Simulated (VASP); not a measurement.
# Where the states of Mo lie

Mo, cubic, space group Im3̄m (No. 229), with a = 3.145 Å. Computed with r²SCAN+rVV10 in VASP (15 × 15 × 15 k-points). The cell was relaxed with r²SCAN+rVV10. Zero is the Fermi level.

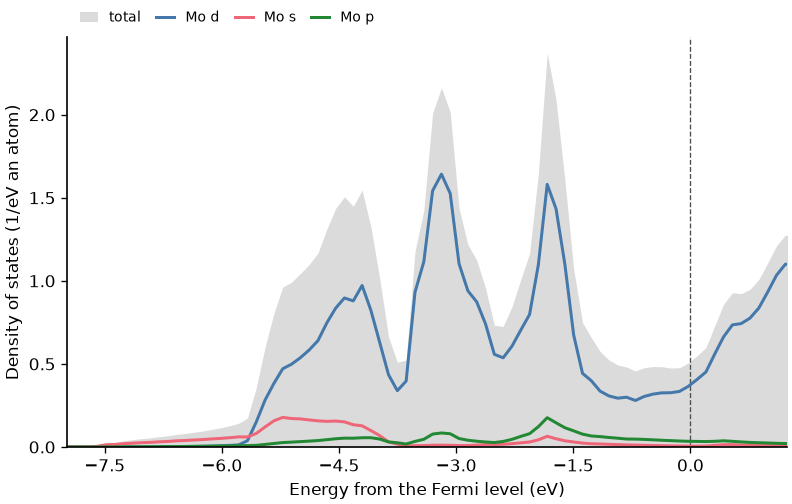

At the Fermi level there are 0.51 states per eV and atom; within 0.3 eV of it the states are mostly Mo d (about 75 %). Free of electron–phonon enhancement, the electronic heat capacity that goes with it has γ = 1.2 mJ/(mol K²). The filled states reach without a break from zero down to about −7.5 eV and hold 6 electrons an atom; taken together they are mostly Mo d (about 65 %). The run's other 8 electrons an atom lie deeper. The curves by orbital and the shares of the total count only what lies inside spheres round the atoms; the rest lies between them. The run leaves out spin–orbit coupling, which splits some of these states by up to a few tenths of an eV.

The run (VASP, SCF and DOS, r2SCAN+rVV10, Mo, 1 atom, k-mesh 15×15×15, cutoff 400 eV) took 30 s on 2 MPI ranks of AMD EPYC 9R45 (Zen 5), shared host.
